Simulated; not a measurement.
**Single-point calculation of Ge₄₈H (charge +1) (part 1 of 3)**

The run: single-point calculation of Ge₄₈H (defect cell, 49 atoms in the cell, total charge +1). Method and program: DFT PBE, scalar-relativistic, plane waves, PAW, spin-polarised.

The structure derives from a Materials Project entry. Figures and captions count atoms from 1; the log counts them from 0 in places.

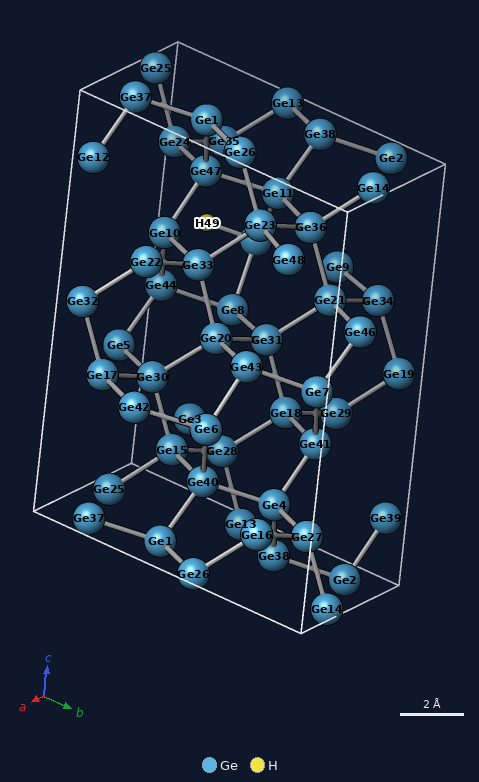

*The structure as given in the input (ball-and-stick view of the cell of the calculation, seen slightly off an axis; atoms are numbered from 1 in the order of the input).*

## The input
```yaml
crystal:
  lattice:
    - [-5.996379, 3.462011, 6.599378]
    - [5.996379, -3.462011, 6.599378]
    - [5.996379, 10.386033, -6.599378]
  atoms:
    - { symbol: Ge, position: [0.7034223341, 0.3651167845, 0.0010609619] }
    - { symbol: Ge, position: [0.1949760075, 0.8693171443, -0.0017337614] }
    - { symbol: Ge, position: [0.0336985728, 0.2010800532, 0.1675562295] }
    - { symbol: Ge, position: [0.5326387981, 0.6998684484, 0.1652470043] }
    - { symbol: Ge, position: [0.3686961409, 0.0305973036, 0.331765901] }
    - { symbol: Ge, position: [0.8632491312, 0.5373270402, 0.3344900221] }
    - { symbol: Ge, position: [0.6986199894, 0.8627728844, 0.4993917985] }
    - { symbol: Ge, position: [0.2008535726, 0.3656739918, 0.4933940221], spin: 0.2 }
    - { symbol: Ge, position: [0.0467688686, 0.6718386986, 0.6663717251] }
    - { symbol: Ge, position: [0.5290601003, 0.2015272458, 0.6664036825] }
    - { symbol: Ge, position: [0.374019015, 0.5387290832, 0.8397567755], spin: 0.2 }
    - { symbol: Ge, position: [0.8654018407, 0.0295879604, 0.8331372192] }
    - { symbol: Ge, position: [0.1140681977, 0.4515313261, -0.0011239874] }
    - { symbol: Ge, position: [0.613101883, 0.9547845949, 0.000542891] }
    - { symbol: Ge, position: [0.4476886281, 0.2859557089, 0.16620926] }
    - { symbol: Ge, position: [0.9477594331, 0.786172817, 0.1665705822] }
    - { symbol: Ge, position: [0.7816695701, 0.1191697609, 0.3339852221] }
    - { symbol: Ge, position: [0.2788658745, 0.6206288238, 0.3322070024] }
    - { symbol: Ge, position: [0.1158394253, 0.9554142967, 0.5030238542] }
    - { symbol: Ge, position: [0.6139588635, 0.4544030226, 0.4980146439] }
    - { symbol: Ge, position: [0.4449505321, 0.7891909264, 0.6663714988] }
    - { symbol: Ge, position: [0.9332648667, 0.2807171381, 0.666463877] }
    - { symbol: Ge, position: [0.7822470573, 0.6227743631, 0.8347739133] }
    - { symbol: Ge, position: [0.2792457938, 0.1187431893, 0.8298297869] }
    - { symbol: Ge, position: [0.3819465866, 0.057252367, -0.0016323724] }
    - { symbol: Ge, position: [0.8853443005, 0.5560464951, 0.0001969884] }
    - { symbol: Ge, position: [0.7178468513, 0.8899735007, 0.1662522564] }
    - { symbol: Ge, position: [0.218095716, 0.3900332096, 0.1665837305] }
    - { symbol: Ge, position: [0.0499771247, 0.7254095435, 0.3344619389] }
    - { symbol: Ge, position: [0.5515565701, 0.2222563739, 0.3325933846] }
    - { symbol: Ge, position: [0.3853175753, 0.5594106358, 0.4992100589] }
    - { symbol: Ge, position: [0.8819344167, 0.0530187578, 0.4999608667] }
    - { symbol: Ge, position: [0.7102161915, 0.3937688471, 0.6663972508] }
    - { symbol: Ge, position: [0.2102665719, 0.8832395814, 0.6664015012] }
    - { symbol: Ge, position: [0.0483676416, 0.2193684407, 0.8328973766] }
    - { symbol: Ge, position: [0.5523763492, 0.7265397383, 0.8335371616] }
    - { symbol: Ge, position: [0.8052649485, 0.1358169094, 0.0007780695] }
    - { symbol: Ge, position: [0.3008329817, 0.6413880046, 0.0009917982] }
    - { symbol: Ge, position: [0.1370323468, 0.9715553402, 0.1671063648] }
    - { symbol: Ge, position: [0.6364054252, 0.4708121665, 0.1657057003] }
    - { symbol: Ge, position: [0.4706735773, 0.8014728306, 0.3318753637] }
    - { symbol: Ge, position: [0.966548467, 0.3067991174, 0.3320059808] }
    - { symbol: Ge, position: [0.8116938345, 0.6389434736, 0.50687905] }
    - { symbol: Ge, position: [0.3028524891, 0.1353273183, 0.4963013329] }
    - { symbol: Ge, position: [0.1597198574, 0.4080493605, 0.6665643204], spin: 0.2 }
    - { symbol: Ge, position: [0.6362371555, 0.9721704889, 0.6662436129] }
    - { symbol: Ge, position: [0.4729979039, 0.305335336, 0.8365291309] }
    - { symbol: Ge, position: [0.9711081067, 0.7983733998, 0.8258253572] }
    - { symbol: H, position: [0.2143402299, 0.2443042178, 0.666497776], spin: 0.2 }
magnetization:
  spin_polarized: true
total_charge: 1
basis:
  ecutwfc: 420
  fft_grid_basis: typed
kpoints:
  mp_grid: { grid: [2, 2, 2] }
hamiltonian:
  xc: pbe
  pseudopotentials: { kind: paw }
scf:
  occupations: { method: gaussian, width: 0.05 }
output:
  forces: true
  stress: false
  eigenvalues: true
  bader: true
  write_density: true
  volumetric_format: npy
  populations: true
```

Machine: 8 threads of Intel Xeon @ 2.50GHz (Skylake/Cascade Lake), 64 GiB of memory available, shared host.

Command:
```bash
dft run input.yaml --threads 8 --pin off --max-ram 16384MiB --backend cpu --events-out ev --progress --plain --runs-dir out
```

## Output
```
Engine: dft, x86_64-unknown-linux-gnu
Pseudopotentials: kind: paw
Pseudopotential: Ge, paw, valence charge 14, recommended cutoff 420 eV (normal), Ge.paw
Pseudopotential: H, paw, valence charge 1, recommended cutoff 420 eV (normal), H.paw
Functional definition: PBE
  parameter kappa = 0.804
  parameter beta = 0.06672455060314922
  exchange = pbe_x(kappa = kappa, mu = beta*pi^2/3)
  correlation = pbe_c(beta = beta)
Crystal: 49 atoms, lattice volume = 1096.000 Å³
Basis set: ecut = 420 eV, 21365 PW (Γ), exchange–correlation on 128×128×192 points (8 copies of the dense FFT grid, shifted against one another)
Bands: 404, of which v1, the nominal top of the filled ones, is band 336 counted from 1 (335 counted from 0)
Symmetry: 1 space group operations
Space group: P1 (ITA 1), of the structure as read, at distance tolerance 1.0e-4 Å
Magnetic group: BNS 1.1 (UNI 1), of the structure as read, at distance tolerance 1.0e-4 Å
k-points: 8
Non-local potential: Ge, projectors of the file, l = 0: 2, l = 1: 2, l = 2: 3, l = 3: 1
Non-local potential: H, projectors of the file, l = 0: 2, l = 1: 1
PAW form: soft (Blöchl's): semilocal exchange-correlation on the pseudo side does not see the compensation charge
PAW one-centre angular grid: Ge, 590 points (default); XC on 64 Gauss nodes
PAW one-centre angular grid: H, 110 points (default); XC on 64 Gauss nodes
Initial density: superposition of atomic densities (chi_scale 0.1, normalization cell)
Starting moments: Σ|m| = 0.8 μB on 4 of 49 sites
Initial wavefunctions: pseudopotential atomic-orbital guess
Functional: x = pbe(κ = 0.804, μ = 0.2195149727645171), c = pbe(β = 0.06672455060314922)
iter 1 solved again at ethr=1.75e-3 eV; its pass at ethr=3.10e-3 eV (dr2=1.18e1 eV) is discarded
SCF iter   1: F=—  HF=-206181.982702 eV  |F-HF|=—  |Δ(HF+E_count)|=         —  Δρ=1.89e-2 (↑1.79e-2 ↓1.89e-2)  dr2=1.19e1  dr2_m=2.45e-1  M=0.167 μB ∫|m|=0.203 μB  β_m=0.30  ethr=1.75e-3  ⟨swp⟩=1.8  Hψ=29255  notcnv=0
preconditioner: auto → Kerker (q_TF=auto, 2.515 Å⁻¹)  [metal: Δε(μ)=0.007 eV  Ē_g=22.463 eV  σ=0.050 eV  W_gap=0.08  n_scr=300 (ndim 8)  ℏωp=29.1 eV  f_vac=0.007  D(μ)=13.25/eV (n_scr^D=68)]
spin=Collinear: Kerker preconditioning applied to the charge; magnetization (m = ρ↑ − ρ↓) channel mixes plain (no charge-response kernel on spin).
SCF iter   2: F=—  HF=-206181.613616 eV  |F-HF|=—  |Δ(HF+E_count)|=   3.69e-1  Δρ=1.48e-2 (↑1.40e-2 ↓1.48e-2)  dr2=8.13e0  dr2_m=1.22e-1  M=0.159 μB ∫|m|=0.187 μB  β_m=0.30  ethr=1.75e-3  ⟨swp⟩=1.0  Hψ=6464  notcnv=0
SCF iter   3: F=—  HF=-206180.166129 eV  |F-HF|=—  |Δ(HF+E_count)|=    1.45e0  Δρ=4.78e-3 (↑4.78e-3 ↓4.36e-3)  dr2=6.59e-1  dr2_m=5.98e-2  M=0.240 μB ∫|m|=0.253 μB  β_m=0.30  ethr=1.21e-3  ⟨swp⟩=3.5  Hψ=8584  notcnv=0
SCF iter   4: F=—  HF=-206180.236698 eV  |F-HF|=—  |Δ(HF+E_count)|=   7.06e-2  Δρ=3.51e-3 (↑3.51e-3 ↓3.21e-3)  dr2=4.15e-1  dr2_m=3.02e-2  M=0.221 μB ∫|m|=0.235 μB  β_m=0.30  ethr=9.81e-5  ⟨swp⟩=1.0  Hψ=7440  notcnv=0  defer=26
SCF iter   5: F=—  HF=-206180.366364 eV  |F-HF|=—  |Δ(HF+E_count)|=   1.30e-1  Δρ=1.63e-3 (↑1.50e-3 ↓1.63e-3)  dr2=6.22e-2  dr2_m=1.53e-2  M=0.179 μB ∫|m|=0.195 μB  β_m=0.30  ethr=6.18e-5  ⟨swp⟩=2.0  Hψ=7154  notcnv=0  defer=26
SCF iter   6: F=—  HF=-206180.403122 eV  |F-HF|=—  |Δ(HF+E_count)|=   3.68e-2  Δρ=1.16e-3 (↑9.65e-4 ↓1.16e-3)  dr2=1.67e-2  dr2_m=7.68e-3  M=0.176 μB ∫|m|=0.189 μB  β_m=0.30  ethr=9.26e-6  ⟨swp⟩=2.0  Hψ=7061  notcnv=0  defer=26
SCF iter   7: F=—  HF=-206180.418200 eV  |F-HF|=—  |Δ(HF+E_count)|=   1.51e-2  Δρ=6.90e-4 (↑6.50e-4 ↓6.90e-4)  dr2=2.97e-3  dr2_m=3.84e-3  M=0.178 μB ∫|m|=0.191 μB  β_m=0.30  ethr=2.49e-6  ⟨swp⟩=2.0  Hψ=7039  notcnv=0  defer=26
Mixer restart at iter 7: flushing history
spin-set hold released at iteration 7 (site moments contracting): the magnetisation degrees of freedom join the quasi-Newton model from the next iteration; the mixer history was flushed
SCF iter   8: F=—  HF=-206180.419626 eV  |F-HF|=—  |Δ(HF+E_count)|=   1.43e-3  Δρ=4.92e-4 (↑4.71e-4 ↓4.92e-4)  dr2=2.15e-3  dr2_m=1.96e-3  M=0.172 μB ∫|m|=0.184 μB  β_m=0.65  ethr=4.42e-7  ⟨swp⟩=2.0  Hψ=6311  notcnv=0  defer=26
SCF iter   9: F=—  HF=-206180.422747 eV  |F-HF|=—  |Δ(HF+E_count)|=   3.12e-3  Δρ=9.21e-5 (↑9.21e-5 ↓9.17e-5)  dr2=6.02e-4  dr2_m=2.56e-5  M=0.148 μB ∫|m|=0.158 μB  β_m=0.62  ethr=3.20e-7  ⟨swp⟩=2.0  Hψ=7039  notcnv=0  defer=26
SCF iter  10: F=—  HF=-206180.423053 eV  |F-HF|=—  |Δ(HF+E_count)|=   3.05e-4  Δρ=5.88e-5 (↑5.86e-5 ↓5.88e-5)  dr2=3.36e-4  dr2_m=1.56e-5  M=0.137 μB ∫|m|=0.147 μB  β_m=0.81  ethr=8.97e-8  ⟨swp⟩=2.0  Hψ=10877  notcnv=0  defer=26
SCF iter  11: F=—  HF=-206180.423350 eV  |F-HF|=—  |Δ(HF+E_count)|=   2.97e-4  Δρ=2.63e-5 (↑2.27e-5 ↓2.63e-5)  dr2=2.99e-5  dr2_m=4.91e-6  M=0.105 μB ∫|m|=0.112 μB  β_m=0.91  ethr=5.00e-8  ⟨swp⟩=2.2  Hψ=7042  notcnv=0  defer=26
SCF iter  12: F=—  HF=-206180.423834 eV  |F-HF|=—  |Δ(HF+E_count)|=   4.84e-4  Δρ=1.93e-5 (↑1.76e-5 ↓1.93e-5)  dr2=3.73e-6  dr2_m=3.15e-6  M=0.086 μB ∫|m|=0.091 μB  β_m=0.95  ethr=4.45e-9  ⟨swp⟩=2.4  Hψ=8225  notcnv=0  defer=366
SCF iter  13: F=—  HF=-206180.423857 eV  |F-HF|=—  |Δ(HF+E_count)|=   2.34e-5  Δρ=1.57e-5 (↑1.43e-5 ↓1.57e-5)  dr2=1.37e-6  dr2_m=2.04e-6  M=0.068 μB ∫|m|=0.072 μB  β_m=0.98  ethr=5.56e-10  ⟨swp⟩=3.0  Hψ=12237  notcnv=0  defer=484
SCF iter  14: F=—  HF=-206180.423873 eV  |F-HF|=—  |Δ(HF+E_count)|=   1.53e-5  Δρ=1.15e-5 (↑1.15e-5 ↓1.11e-5)  dr2=1.01e-6  dr2_m=1.18e-6  M=0.050 μB ∫|m|=0.053 μB  β_m=0.99  ethr=2.03e-10  ⟨swp⟩=3.0  Hψ=12615  notcnv=0  defer=728
SCF iter  15: F=—  HF=-206180.423885 eV  |F-HF|=—  |Δ(HF+E_count)|=   1.28e-5  Δρ=6.82e-6 (↑6.82e-6 ↓5.15e-6)  dr2=5.99e-7  dr2_m=3.32e-7  M=0.028 μB ∫|m|=0.029 μB  β_m=0.99  ethr=1.50e-10  ⟨swp⟩=3.2  Hψ=12426  notcnv=0  defer=728
SCF iter  16: F=—  HF=-206180.423890 eV  |F-HF|=—  |Δ(HF+E_count)|=   4.72e-6  Δρ=2.52e-6 (↑2.52e-6 ↓2.46e-6)  dr2=2.41e-7  dr2_m=4.97e-8  M=0.011 μB ∫|m|=0.012 μB  β_m=1.00  ethr=8.91e-11  ⟨swp⟩=3.0  Hψ=12563  notcnv=0  defer=908
SCF iter  17: F=—  HF=-206180.423891 eV  |F-HF|=—  |Δ(HF+E_count)|=   8.57e-7  Δρ=1.32e-6 (↑1.26e-6 ↓1.32e-6)  dr2=1.18e-7  dr2_m=5.51e-9  M=0.004 μB ∫|m|=0.004 μB  β_m=0.81  ethr=1.49e-11  ⟨swp⟩=9.7  Hψ=30918  notcnv=0
SCF iter  18: F=-206180.423891 eV  HF=-206180.423891 eV  |F-HF|=3.69e-8  |Δ(HF+E_count)|=   4.66e-8  Δρ=4.43e-7 (↑4.24e-7 ↓4.43e-7)  dr2=5.27e-8  dr2_m=3.57e-10  M=0.001 μB ∫|m|=0.001 μB  ethr=1.49e-11  ⟨swp⟩=4.6  Hψ=20499  notcnv=0
SCF 1 converged in 18 iterations: F = -206180.423891 eV  dr2 = 5.27e-8
  greatest PAW one-centre occupation: 0.998 electrons in one spin orbital (limit 2), on the Ge atom at site 8 (counted from 0), in its partial waves of l = 2
```

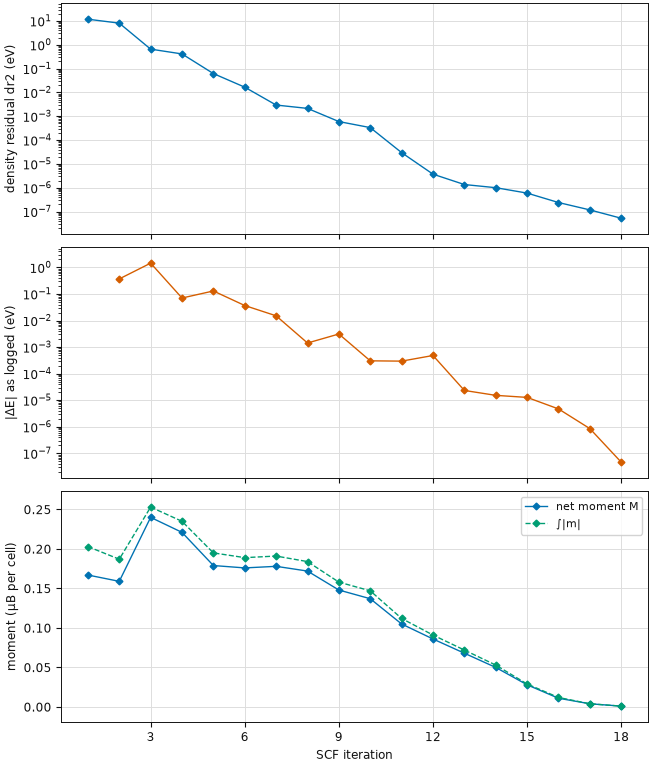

*Convergence of the self-consistent field: density residual dr2, size of the energy change and magnetic moment against the SCF iteration.*

The residual falls at every step. The net moment goes from 0.2 to 0.0 μB per cell, and ∫|m| falls to zero.

```
WARN: the starting moments were not kept: the SCF closed with an absolute magnetisation of 8.8e-4 μB, where they sum to 0.8 μB in size (4 sites). That is at most 0.1 of that sum. Measured as dr2_m measures the in/out step, that magnetisation stands 2.2e-8 eV from none, at or under the dr2_threshold of 1.0e-7 eV: it is no larger than a step whose dr2_m would equal this threshold. The system may hold no moment; this SCF shows only that its start led to no more than that. To try another start: raise the starting moments (crystal.atoms[].spin, magnetization.per_species, magnetization.initial_magnetization, or on a non-collinear deck that types none of these the spinor_matrix: blocks that start its atoms; where the total moment is fixed, keep their sum and leave initial_magnetization as it is; typed ones take the place of any that the run laid by itself, positive ones on a crystal's lanthanoids without a Hubbard term where scf.initial_density.shell_occupations: [] is typed) or, if the notice of its spin-set hold's release reads "site moments contracting" or "site moments show no strong build", lengthen the hold (scf.mixing.spin_hold: { on: { confirm: 4 } }). Each may lead to a state that holds a moment. A second SCF, from the converged charge density, with the starting moments and any scf.initial_density.shell_occupations laid on it anew, would have followed, and was not run: the deck does not ask for one (magnetization.retry_lost_moments is false, the default). To let it run, set magnetization.retry_lost_moments: true and run the deck again, where that key's refused combinations let it; where memory then withholds it, that run's warning says so.
SCF converged after 18 iterations
Magnetization: 0.0008 μB (336.0004 up, 335.9996 down)
Absolute magnetization: 0.0009 μB (∫|ρ↑−ρ↓|, with the PAW one-centre terms)
Spin contamination: 0.0000 ħ² per cell (⟨S²⟩ above its minimum at these occupations)
Per-site moments (μB) at R_I (Å): [(5.492406939849942e-6, 1.0071670625549314), (9.488007590770546e-7, 1.0108960333313621), (3.2166853383452807e-6, 1.0086030854682437), (3.2065458204023134e-6, 1.0085903840457304), (5.46254285110746e-6, 1.0071342787772064), (9.514753744300602e-7, 1.0108842135823684), (1.6110444175323658e-5, 1.011489700982757), (7.354967027021217e-6, 1.0049061128903443), (9.665322499114123e-5, 1.021328748890803), (7.931757726910792e-6, 1.0138028074845846), (7.286569785838193e-6, 1.0048941729700593), (1.612243302761428e-5, 1.011455942391312), (3.250306785373724e-6, 1.0112909040648703), (5.131690237237159e-7, 1.0108085105563274), (7.304845156806375e-7, 1.012230832517673), (7.344781300817067e-7, 1.0123388713832813), (3.2293445612352565e-6, 1.011283666317846), (5.099930110958054e-7, 1.010827018198469), (8.935904743182637e-6, 1.0135358791059526), (1.2879854121905066e-6, 1.0117466595065645), (2.430607707708792e-6, 1.013996399648256), (1.1326210530607233e-5, 1.0035820604242274), (1.2851095774364199e-6, 1.011749506201224), (8.966352816962928e-6, 1.0135589115351582), (3.989434269750994e-6, 1.0123443342371339), (2.413508087613393e-6, 1.0112909040648703), (1.1949513315537488e-6, 1.0118176722003025), (1.1938298729042384e-6, 1.0118108752976982), (3.997881033125202e-6, 1.0124174413292473), (2.3972685361832146e-6, 1.011283666317846), (1.586315166306717e-6, 1.010827018198469), (3.76639225868944e-6, 1.0129421175186428), (2.4365495769924458e-6, 1.005520160586599), (1.5682735427388228e-5, 1.0135358791059526), (3.7662043205280315e-6, 1.0129077691614763), (1.5839660949524282e-6, 1.0108085105563274), (8.174303035440657e-6, 1.0071670625549314), (2.4163647440657597e-6, 1.0085236895598642), (4.111522016823529e-6, 1.010444031340749), (4.094953356727259e-6, 1.0103552322889644), (8.182994805963308e-6, 1.0071342787772064), (2.4178259609976592e-6, 1.0085623290245886), (1.3867173388443263e-5, 1.0146775433934894), (9.909191969909266e-6, 1.0084022833192816), (3.8080961899499577e-6, 0.6907421273531477), (3.854095653366051e-6, 1.0141216615128532), (9.865535863338524e-6, 1.008506626927533), (1.3909921583989494e-5, 1.0146268498376452), (5.443533840149631e-5, 0.6907421273531477)]
Free energy (F): -206180.423891 eV
Harris-Foulkes:  -206180.423891 eV  (|F-HF|=3.69e-8)
Internal energy: -206180.404865 eV  (E = F + TS)
E sigma→0 (E₀):  -206180.414378 eV
Entropy (-TS):   -0.019026 eV (-0.388 meV/atom)
Fermi energy:    7.976209 eV
--- Per-component energies (eV) ---
  E_band       = -7242.231755
  E_kinetic    = 5349.570015
  E_local      = -118906.593630  (includes V_loc(G=0)·N_el)
  E_nonlocal   = 20086.322913
  E_hartree    = 52172.920639
  E_xc         = -3625.737072
  E_vxc        = -3099.165712  (∫ρ·V_xc dr)
  E_paw        = -96952.374532  (= ΣΔE_a)
  E_vpaw       = -15018.200737  (= ΣTr[D̂ρ^β])
  E_aug_tail   = 0.015562  (compensation charges beyond the density's cutoff)
  E_ewald      = -64304.528759
  E_smearing   = -0.019026  (= −TS)
  E_closure    = 0.000000  (closes the sum)
  E_deformation_potential = 14.061614  (in the stress; not in F)
  Σ components = -206180.423891   (vs F -206180.423891, Δ=0.00e0)
```

The run behind this (49 atoms in its input) took 6.4 min on 8 threads of Intel Xeon Platinum 8259CL (Skylake/Cascade Lake). The machine was shared, and the program was a development build.
